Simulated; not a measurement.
# GaH₅N₂S: trial inputs and their diagnosis

3 inputs were typed for GaH₅N₂S. Each is run as it stands; the log then has to tell whether the result can be used.

The runs use an electronic-structure code, Gaussian basis; the settings change from run to run.

**1. The molecule**

The structure was relaxed beforehand with PBE0-D4 in a triple-zeta def2 set.

SMILES `[NH2][Ga]([NH2])[SH]`, 9 atoms, charge 0, spin multiplicity 1.

Atoms are counted from 1 here; the program's logs count them from 0.

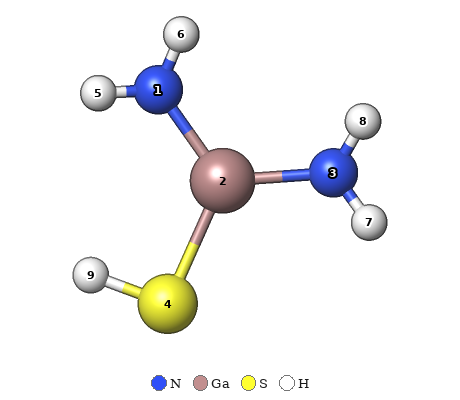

The geometry (nitrogen blue, gallium pink, sulfur yellow, hydrogen white); atoms are numbered from 1 in the order of the file.

Geometry (Å):

```
N     0.3472    0.5877   -1.4564
Ga   -0.1493   -0.0157    0.1851
N     0.5883   -1.5128    0.8982
S    -1.8103    0.9376    1.2768
H     0.0987    1.5120   -1.7655
H     1.2045    0.2813   -1.8858
H     0.3961   -1.7883    1.8461
H     1.4725   -1.8741    0.5833
H    -2.0591    1.8259    0.3011
```

**2. Try 1**

Input file in.yaml:

```yaml
crystal:
  periodic: [false, false, false]
  atoms:
    - {symbol: N, position_ang: [0.347236, 0.587677, -1.456444]}
    - {symbol: Ga, position_ang: [-0.149335, -0.015659, 0.185087]}
    - {symbol: N, position_ang: [0.588321, -1.512786, 0.898198]}
    - {symbol: S, position_ang: [-1.810345, 0.937580, 1.276752]}
    - {symbol: H, position_ang: [0.098709, 1.512019, -1.765503]}
    - {symbol: H, position_ang: [1.204483, 0.281318, -1.885800]}
    - {symbol: H, position_ang: [0.396107, -1.788331, 1.846075]}
    - {symbol: H, position_ang: [1.472514, -1.874080, 0.583304]}
    - {symbol: H, position_ang: [-2.059090, 1.825861, 0.301132]}
basis:
  gaussian: {orbitals: def2-SVPD}
magnetization: {spin_polarized: true, initial_magnetization: 1}
hamiltonian: {xc: {name: SPW92}}
```

Started as:

```sh
$ dft run in.yaml --threads 4 --pin off --events-out ev --progress --plain --max-ram 10444MiB
```

The program printed:

```text
Error: a molecule whose nuclei and cores have a total charge of 66 cannot have a net charge of 0 together with 1 unpaired electrons
```

Run time: 0.05 s. Hardware: 4 threads of Arm Neoverse V2, shared host.

**Diagnosis.** The program refused the input. The number of unpaired electrons doesn't fit the electron count. Cure: make charge and initial_magnetization agree: an even electron count takes an even number of unpaired electrons.

**3. Try 2**

Input file in.yaml:

```yaml
crystal:
  periodic: [false, false, false]
  atoms:
    - {symbol: N, position_ang: [0.347236, 0.587677, -1.456444]}
    - {symbol: Ga, position_ang: [-0.149335, -0.015659, 0.185087]}
    - {symbol: N, position_ang: [0.588321, -1.512786, 0.898198]}
    - {symbol: S, position_ang: [-1.810345, 0.937580, 1.276752]}
    - {symbol: H, position_ang: [0.098709, 1.512019, -1.765503]}
    - {symbol: H, position_ang: [1.204483, 0.281318, -1.885800]}
    - {symbol: H, position_ang: [0.396107, -1.788331, 1.846075]}
    - {symbol: H, position_ang: [1.472514, -1.874080, 0.583304]}
    - {symbol: H, position_ang: [-2.059090, 1.825861, 0.301132]}
basis:
  gaussian: {orbitals: x2c-TZVPPall}
total_charge: 1
magnetization: {spin_polarized: true, initial_magnetization: 1}
hamiltonian: {xc: {name: wB97M-V}, dispersion: d4}
scf: {lower_state_search: light}
output: {forces: true}
```

The command is unchanged.

The program printed:

```text
Error: invalid value for `hamiltonian.dispersion`: no damping is tabulated for this functional; type it, or the functional that lends it
```

Wall time 0.05 s (4 threads of Arm Neoverse V2, shared host).

What is wrong: Refused before any calculation. The dispersion term doesn't go with the functional. It also asks for charge 1 and multiplicity 2, another species or state than the molecule above. To mend it, leave the dispersion key out, since this functional holds its own nonlocal correlation, and set charge and spin to those of the species named.

**4. Try 3**

Input file in.yaml:

```yaml
crystal:
  periodic: [false, false, false]
  atoms:
    - {symbol: N, position_ang: [0.347236, 0.587677, -1.456444]}
    - {symbol: Ga, position_ang: [-0.149335, -0.015659, 0.185087]}
    - {symbol: N, position_ang: [0.588321, -1.512786, 0.898198]}
    - {symbol: S, position_ang: [-1.810345, 0.937580, 1.276752]}
    - {symbol: H, position_ang: [0.098709, 1.512019, -1.765503]}
    - {symbol: H, position_ang: [1.204483, 0.281318, -1.885800]}
    - {symbol: H, position_ang: [0.396107, -1.788331, 1.846075]}
    - {symbol: H, position_ang: [1.472514, -1.874080, 0.583304]}
    - {symbol: H, position_ang: [-2.059090, 1.825861, 0.301132]}
basis:
  gaussian: {orbitals: cc-pVTZ-DK, final_grid: {core_spheres: 1, valence_spheres: 1, degree: 5}}
total_charge: 1
magnetization: {spin_polarized: true, initial_magnetization: 1}
hamiltonian: {xc: {name: PBE}}
```

The command is unchanged.

The program printed, cut to the lines that bear on the results:

```text
Functional definition: PBE
  name "PBE"
  cite "Perdew, Burke & Ernzerhof, Phys. Rev. Lett. 77, 3865 (1996) doi:10.1103/PhysRevLett.77.3865"
  parent pbe
[...]
1296 factors; their error is unknown
[...]
a density is far from that of the atoms, so the factors are made again for it
1330 factors; integrals over basis functions are off by at most 9.0e-4 eV
[...]
mean field -66795.53016221 eV, -2454.6904578246 hartree, gradient 3.3e-5 eV, S^2 0.757769; 0 other end points of the search recorded, 0 dependent functions left out
reference -66795.53020866 eV, -2454.6904595316 hartree; 33, 32 occupied and 174, 175 virtual orbitals, 1330 factors
Total energy: -66795.53020866 eV, -2454.6904595316 hartree
Relativity: scalar
```

Wall time 10 s (4 threads of Arm Neoverse V2, shared host); peak memory 0.54 GiB.

Diagnosis: The run converged, but a converged run isn't a right one. The integration grid is far too coarse. It also asks for charge 1 and multiplicity 2, another species or state than the molecule above. Its energy carries the error of the grid. Cure: drop final_grid and take the default grid, and set charge and spin to those of the species named.

**5. How the tries ended**

```tsv
try	level	ended	cause	time
1	SPW92/def2-SVPD	refused	the number of unpaired electrons doesn't fit the electron count	0.05 s
2	wB97M-V/x2c-TZVPPall	refused	the dispersion term doesn't go with the functional	0.05 s
3	PBE/cc-pVTZ-DK	converged	the integration grid is far too coarse	10 s
```

**Reading.** 2 refused, 1 converged. A refusal costs next to no computing time. The dangerous case is the input that converges on a wrong geometry, charge, spin, basis or grid: often only a look at the input shows it.
